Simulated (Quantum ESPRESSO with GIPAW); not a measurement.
# CaF₂: ¹⁹F shift tensor and powder pattern

CaF₂, orthorhombic, space group Pmc2₁ (No. 26). The magnetic shielding tensors come from a GIPAW calculation (PBEsol, Quantum ESPRESSO), after the atoms had been relaxed in the given cell. The plot shows what one of the F sites, F(2), would give in a powder that doesn't spin, from the shielding tensor alone; couplings to other nuclei are left out, and 3.9 ppm of broadening is added. No reference line is used, so all values count from the isotropic shift.

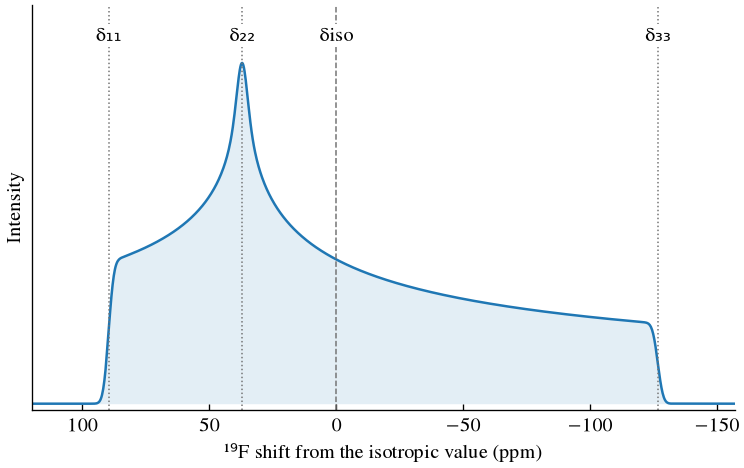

F(2) has three Ca at 2.22 to 2.31 Å. The pattern begins at δ₁₁ = 89.7 ppm, peaks at δ₂₂ = 37.1 ppm and ends at δ₃₃ = −126.7 ppm: the shifts with the field along each of the tensor's own axes. The span is 216.4 ppm and the skew 0.51. Fast spinning at the magic angle would gather all this into one line at zero, the mean of the three. CaF₂ normally takes another structure (Fm3̄m).

Measured cost of this study's runs, whether or not they are used above (PBEsol, CaF2, 6 atoms, k-mesh 5×4×3, cutoff 55 Ry), all on 4 MPI ranks of Intel Xeon Platinum 8375C at 2.90GHz (Ice Lake), shared host:

| program | run | wall time |
| --- | --- | --- |
| Quantum ESPRESSO's pw.x | SCF | 30 s |
| Quantum ESPRESSO's gipaw.x | NMR shieldings | 3.5 min |

Each time is that of one step. Some steps read the files of earlier runs, which need not all be listed here.

[This study's Quantum ESPRESSO runs used a patched development version (8.0dev).]
